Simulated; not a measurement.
# Cl3HSeTi: a spread of methods and bases

Aim: run Cl3HSeTi under a spread of inputs, and see what each costs and gives.

Method: the settings change from run to run; program: unnamed code, Gaussian basis.

## Step 1: The molecule

The structure was relaxed beforehand with PBE0-D4 in a triple-zeta def2 set.

6 atoms, charge 0, spin multiplicity 1.

Atoms are counted from 1 here; the program's logs count them from 0.

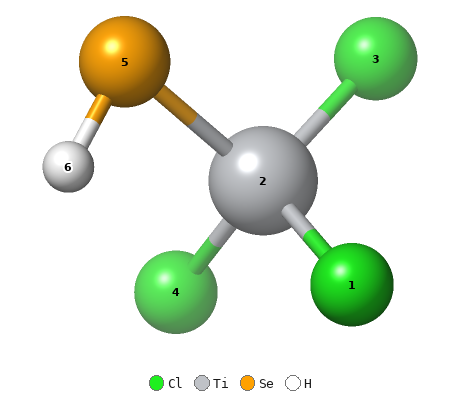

The structure; chlorine green, titanium light grey, selenium orange, hydrogen white; atoms are numbered from 1 in the order of the file.

## Step 2: SPW92/cc-pVTZ

Options: finite nuclei.

in.yaml reads:

```yaml
crystal:
  periodic: [false, false, false]
  atoms:
    - {symbol: Cl, position_ang: [-1.015655, -1.257654, 1.598620]}
    - {symbol: Ti, position_ang: [0.258862, -0.455098, 0.034670]}
    - {symbol: Cl, position_ang: [2.353047, -0.858389, 0.383273]}
    - {symbol: Cl, position_ang: [-0.417589, -1.185031, -1.895196]}
    - {symbol: Se, position_ang: [0.135835, 1.931754, 0.062970]}
    - {symbol: H, position_ang: [-1.314489, 1.824429, -0.184348]}
basis:
  gaussian: {orbitals: cc-pVTZ, nuclear_model: gaussian}
hamiltonian: {xc: {name: SPW92}}
```

On the command line:

```bash
$ dft run in.yaml --threads 4 --pin off --events-out ev --progress --plain --max-ram 11315MiB
```

The log of the run:

```text
Functional definition: SPW92
  name "SPW92"
  cite "Dirac, Proc. Camb. Phil. Soc. 26, 376 (1930) doi:10.1017/S0305004100016108"
  cite "Slater, Phys. Rev. 81, 385 (1951) doi:10.1103/PhysRev.81.385"
  cite "Perdew & Wang, Phys. Rev. B 45, 13244 (1992) doi:10.1103/PhysRevB.45.13244"
  exchange = slater_x
  correlation = pw_c
1766 factors; their error is unknown
mean field evaluation 1: about -125777.7073 eV, gradient 8.5e1 eV
mean field evaluation 2: about -125724.7016 eV, gradient 1.5e2 eV
mean field evaluation 4: about -125788.9578 eV, gradient 2.0e1 eV
mean field evaluation 8: about -125789.9884 eV, gradient 1.3e-1 eV
mean field evaluation 16: about -125789.9425 eV, gradient 3.0e-4 eV
mean field -125789.94252456 eV, -4622.6951242922 hartree, gradient 2.4e-5 eV, S^2 0.000000; 0 other end points of the search recorded, 0 dependent functions left out
reference -125789.94257982 eV, -4622.6951263231 hartree; 54, 54 occupied and 173, 173 virtual orbitals, 1766 factors
Total energy: -125789.94257982 eV, -4622.6951263231 hartree
```

Run time: 2.4 s. Hardware: 4 threads of Arm Neoverse V1, shared host; peak memory 0.44 GiB.

## Step 3: PBE0-DH/def2-mTZVP

This run has finite nuclei.

in.yaml: that of step 2 with these lines changed.

```diff
@@ -10,3 +10,4 @@
 basis:
-  gaussian: {orbitals: cc-pVTZ, nuclear_model: gaussian}
-hamiltonian: {xc: {name: SPW92}}
+  gaussian: {orbitals: def2-mTZVP, nuclear_model: gaussian}
+hamiltonian: {xc: {name: PBE0-DH}}
+output: {forces: true}
```

Launched as before.

The log of the run:

```text
Functional definition: PBE0-DH
  name "PBE0-DH"
  cite "Brémond & Adamo, J. Chem. Phys. 135, 024106 (2011) doi:10.1063/1.3604569"
  cite "Perdew, Burke & Ernzerhof, Phys. Rev. Lett. 77, 3865 (1996) doi:10.1103/PhysRevLett.77.3865"
  parameter a = 1/2
  parameter c = 1/8
  exchange = (1 - a)*pbe_x + a*exact_x
  correlation = (1 - c)*pbe_c + c*(mp2_os + mp2_ss)
1257 factors; integrals over basis functions are off by at most 4.7e-4 eV
mean field evaluation 1: about -126015.8021 eV, gradient 3.9e1 eV
mean field evaluation 2: about -126015.9368 eV, gradient 3.9e1 eV
mean field evaluation 4: about -126017.6346 eV, gradient 3.5e1 eV
mean field evaluation 8: about -126019.9877 eV, gradient 3.6e-1 eV
mean field evaluation 16: about -126019.9884 eV, gradient 7.2e-4 eV
mean field evaluation 32: about -126008.5732 eV, gradient 1.8e1 eV
mean field -126019.98842117 eV, -4631.1491550618 hartree, gradient 2.5e-6 eV, S^2 0.000000; 1 other end points of the search recorded, 0 dependent functions left out
29 core orbitals not correlated: weight in the atoms' cores, before any rotation towards them, 1.000 or more for the frozen orbitals, at most 0.000 for the correlated occupied ones
reference -126019.98844636 eV, -4631.1491559875 hartree; 25, 25 occupied and 84, 84 virtual orbitals, 1257 factors
second order -35.85627046 eV of doubles, -0.00000000 eV of singles
the calculation of the forces begins
Total energy: -126024.47048016 eV, -4631.3138676919 hartree
Atom 0 at    -1.015655    -1.257654     1.598620 Å, force    -0.060770    -0.036331     0.064021 eV/Å
Atom 1 at     0.258862    -0.455098     0.034670 Å, force     0.045542     0.124022     0.007576 eV/Å
Atom 2 at     2.353047    -0.858389     0.383273 Å, force     0.058225    -0.014142     0.010503 eV/Å
Atom 3 at    -0.417589    -1.185031    -1.895196 Å, force    -0.036260    -0.032944    -0.080481 eV/Å
Atom 4 at     0.135835     1.931754     0.062970 Å, force     0.030943    -0.043533     0.004808 eV/Å
Atom 5 at    -1.314489     1.824429    -0.184348 Å, force    -0.037680     0.002928    -0.006427 eV/Å
Dipole moment:    -0.112684     0.196278    -0.014524 e Å
```

Wall time 12 s (4 threads of Arm Neoverse V1, shared host); peak memory 0.53 GiB.

Largest force 0.132 eV/Å, dipole 1.09 D.

## Step 4: r2SCAN/cc-pVTZ

Options: D4 dispersion, the search for lower states set to full.

in.yaml: that of step 3 with these lines changed.

```diff
@@ -10,4 +10,5 @@
 basis:
-  gaussian: {orbitals: def2-mTZVP, nuclear_model: gaussian}
-hamiltonian: {xc: {name: PBE0-DH}}
+  gaussian: {orbitals: cc-pVTZ}
+hamiltonian: {xc: {name: r2SCAN}, dispersion: d4}
+scf: {lower_state_search: full}
 output: {forces: true}
```

Launched as before.

The log of the run:

```text
Functional definition: r2SCAN
  name "r2SCAN"
  cite "Furness, Kaplan, Ning, Perdew & Sun, J. Phys. Chem. Lett. 11, 8208 (2020) doi:10.1021/acs.jpclett.0c02405"
  cite "Furness, Kaplan, Ning, Perdew & Sun, J. Phys. Chem. Lett. 11, 9248 (2020) doi:10.1021/acs.jpclett.0c03077"
  parent r2scan
  parameter k0 = 0.174
  parameter k1 = 0.065
  parameter a1 = 4.9479
  exchange = r2scan_x(k0 = k0, k1 = k1, a1 = a1)
  correlation = r2scan_c
1766 factors; their error is unknown
mean field evaluation 1: about -126052.4480 eV, gradient 4.4e1 eV
mean field evaluation 2: about -126028.0126 eV, gradient 9.9e1 eV
mean field evaluation 4: about -126055.2217 eV, gradient 2.4e1 eV
mean field evaluation 8: about -126056.3463 eV, gradient 3.2e-1 eV
mean field evaluation 16: about -126056.3004 eV, gradient 8.8e-4 eV
mean field evaluation 32: about -126049.4502 eV, gradient 5.6e1 eV
mean field evaluation 64: about -126039.7870 eV, gradient 9.9e1 eV
mean field -126056.30040792 eV, -4632.4835959617 hartree, gradient 1.8e-5 eV, S^2 0.000000; 3 other end points of the search recorded, 0 dependent functions left out
the calculation of the forces begins
reference -126056.30042513 eV, -4632.4835965942 hartree; 54, 54 occupied and 173, 173 virtual orbitals, 1766 factors
Total energy: -126056.36409106 eV, -4632.4859362741 hartree
Atom 0 at    -1.015655    -1.257654     1.598620 Å, force    -0.171237    -0.118676     0.206930 eV/Å
Atom 1 at     0.258862    -0.455098     0.034670 Å, force    -0.000640     0.090863    -0.000685 eV/Å
Atom 2 at     2.353047    -0.858389     0.383273 Å, force     0.273806    -0.062802     0.046264 eV/Å
Atom 3 at    -0.417589    -1.185031    -1.895196 Å, force    -0.092422    -0.108538    -0.255247 eV/Å
Atom 4 at     0.135835     1.931754     0.062970 Å, force    -0.020653     0.200477     0.001017 eV/Å
Atom 5 at    -1.314489     1.824429    -0.184348 Å, force     0.011145    -0.001325     0.001721 eV/Å
Dipole moment:    -0.084730     0.149311    -0.010807 e Å
```

Wall time 25 s (4 threads of Arm Neoverse V1, shared host); peak memory 0.89 GiB.

Largest force 0.294 eV/Å, dipole 0.83 D.

## Step 5: B2GP-PLYP/pcseg-2

Options: charge -1, multiplicity 2, atoms shaken by 0.08 Å, a grid of angular degree 11, relativity set to none, high accuracy, the search for lower states set to full.

in.yaml reads:

```yaml
crystal:
  periodic: [false, false, false]
  atoms:
    - {symbol: Cl, position_ang: [-1.033915, -1.382372, 1.532204]}
    - {symbol: Ti, position_ang: [0.182025, -0.415374, 0.100397]}
    - {symbol: Cl, position_ang: [2.327765, -1.008761, 0.321538]}
    - {symbol: Cl, position_ang: [-0.536469, -1.217130, -1.906900]}
    - {symbol: Se, position_ang: [0.070195, 1.881320, -0.036420]}
    - {symbol: H, position_ang: [-1.344674, 1.828679, -0.098514]}
basis:
  gaussian: {orbitals: pcseg-2, final_grid: {core_spheres: 5, valence_spheres: 4, degree: 11}}
total_charge: -1
magnetization: {spin_polarized: true, initial_magnetization: 1}
hamiltonian: {xc: {name: B2GP-PLYP}, pseudopotentials: {relativity: none}}
accuracy: high
scf: {lower_state_search: full}
```

Same command.

The log of the run:

```text
Functional definition: B2GP-PLYP
  name "B2GP-PLYP"
  cite "Karton, Tarnopolsky, Lamère, Schatz & Martin, J. Phys. Chem. A 112, 12868 (2008) doi:10.1021/jp801805p"
  cite "Becke, Phys. Rev. A 38, 3098 (1988) doi:10.1103/PhysRevA.38.3098"
  cite "Lee, Yang & Parr, Phys. Rev. B 37, 785 (1988) doi:10.1103/PhysRevB.37.785"
  parameter a = 0.65
  parameter c = 0.36
  exchange = (1 - a)*b88_x + a*exact_x
  correlation = (1 - c)*lyp_c + c*(mp2_os + mp2_ss)
3627 factors; integrals over basis functions are off by at most 3.2e-8 eV
mean field evaluation 1: about -126008.3983 eV, gradient 2.1e1 eV
mean field evaluation 2: about -126008.6045 eV, gradient 2.1e1 eV
mean field evaluation 4: about -126011.6877 eV, gradient 5.7e0 eV
mean field evaluation 8: about -126012.0191 eV, gradient 3.5e-1 eV
mean field evaluation 16: about -126012.0430 eV, gradient 8.9e-2 eV
mean field evaluation 32: about -126012.0490 eV, gradient 1.6e-4 eV
mean field evaluation 64: about -126011.4843 eV, gradient 6.3e0 eV
mean field evaluation 96: about -125999.6394 eV, gradient 3.1e1 eV
mean field evaluation 128: about -126012.0484 eV, gradient 2.3e-2 eV
mean field evaluation 160: about -126011.8277 eV, gradient 6.5e-1 eV
mean field evaluation 192: about -125965.6671 eV, gradient 1.6e2 eV
mean field -126012.04900642 eV, -4630.8573869513 hartree, gradient 1.7e-8 eV, S^2 0.754256; 11 other end points of the search recorded, 0 dependent functions left out
29 core orbitals not correlated: weight in the atoms' cores, before any rotation towards them, 1.000 or more for the frozen orbitals, at most 0.000 for the correlated occupied ones
reference -126012.04902939 eV, -4630.8573877956 hartree; 26, 25 occupied and 160, 161 virtual orbitals, 3627 factors
second order -36.37316692 eV of doubles, -0.00000000 eV of singles
Total energy: -126025.14336948 eV, -4631.3385959182 hartree
```

It took 92 s on 4 threads of Arm Neoverse V1, shared host; peak memory 2 GiB.

⟨S²⟩ 0.754.

## Step 6: B3LYP/6-31G

Options: D3(BJ) dispersion, the search for lower states set to full.

in.yaml reads:

```yaml
crystal:
  periodic: [false, false, false]
  atoms:
    - {symbol: Cl, position_ang: [-1.015655, -1.257654, 1.598620]}
    - {symbol: Ti, position_ang: [0.258862, -0.455098, 0.034670]}
    - {symbol: Cl, position_ang: [2.353047, -0.858389, 0.383273]}
    - {symbol: Cl, position_ang: [-0.417589, -1.185031, -1.895196]}
    - {symbol: Se, position_ang: [0.135835, 1.931754, 0.062970]}
    - {symbol: H, position_ang: [-1.314489, 1.824429, -0.184348]}
basis:
  gaussian: {orbitals: 6-31G}
hamiltonian: {xc: {name: B3LYP}, dispersion: d3bj}
scf: {lower_state_search: full}
output: {forces: true}
```

Launched as before.

The log of the run:

```text
Functional definition: B3LYP
  name "B3LYP"
  cite "Stephens, Devlin, Chabalowski & Frisch, J. Phys. Chem. 98, 11623 (1994) doi:10.1021/j100096a001"
  cite "Becke, Phys. Rev. A 38, 3098 (1988) doi:10.1103/PhysRevA.38.3098"
  cite "Lee, Yang & Parr, Phys. Rev. B 37, 785 (1988) doi:10.1103/PhysRevB.37.785"
  cite "Vosko, Wilk & Nusair, Can. J. Phys. 58, 1200 (1980) doi:10.1139/p80-159"
  parameter a0 = 0.2
  parameter ax = 0.72
  parameter ac = 0.81
  exchange = (1 - a0 - ax)*slater_x + ax*b88_x + a0*exact_x
  correlation = (1 - ac)*vwn_rpa_c + ac*lyp_c
1106 factors; integrals over basis functions are off by at most 3.6e-4 eV
mean field evaluation 1: about -126039.3303 eV, gradient 3.9e1 eV
mean field evaluation 2: about -126039.3463 eV, gradient 3.9e1 eV
mean field evaluation 4: about -126024.9997 eV, gradient 1.0e2 eV
mean field evaluation 8: about -126044.0693 eV, gradient 7.3e-1 eV
mean field evaluation 16: about -126044.0713 eV, gradient 3.1e-4 eV
mean field evaluation 32: about -125991.3024 eV, gradient 1.0e2 eV
mean field evaluation 64: about -126044.0713 eV, gradient 5.9e-3 eV
mean field evaluation 96: about -126044.0713 eV, gradient 3.6e-4 eV
mean field -126044.07129727 eV, -4632.0341844345 hartree, gradient 3.3e-5 eV, S^2 0.000000; 3 other end points of the search recorded, 0 dependent functions left out
the calculation of the forces begins
reference -126044.07161477 eV, -4632.0341961026 hartree; 54, 54 occupied and 45, 45 virtual orbitals, 1106 factors
Total energy: -126044.62899236 eV, -4632.0546793510 hartree
Atom 0 at    -1.015655    -1.257654     1.598620 Å, force    -0.448345    -0.274782     0.543734 eV/Å
Atom 1 at     0.258862    -0.455098     0.034670 Å, force     0.114198     0.516623     0.027657 eV/Å
Atom 2 at     2.353047    -0.858389     0.383273 Å, force     0.696054    -0.168518     0.116165 eV/Å
Atom 3 at    -0.417589    -1.185031    -1.895196 Å, force    -0.240862    -0.249144    -0.671038 eV/Å
Atom 4 at     0.135835     1.931754     0.062970 Å, force     0.384112     0.090331     0.067303 eV/Å
Atom 5 at    -1.314489     1.824429    -0.184348 Å, force    -0.505157     0.085489    -0.083822 eV/Å
Dipole moment:    -0.147368     0.211715    -0.020066 e Å
```

Run time: 6 s. Hardware: 4 threads of Arm Neoverse V1, shared host; peak memory 0.4 GiB.

Largest force 0.756 eV/Å, dipole 1.24 D.

[end of part 1 of 2]
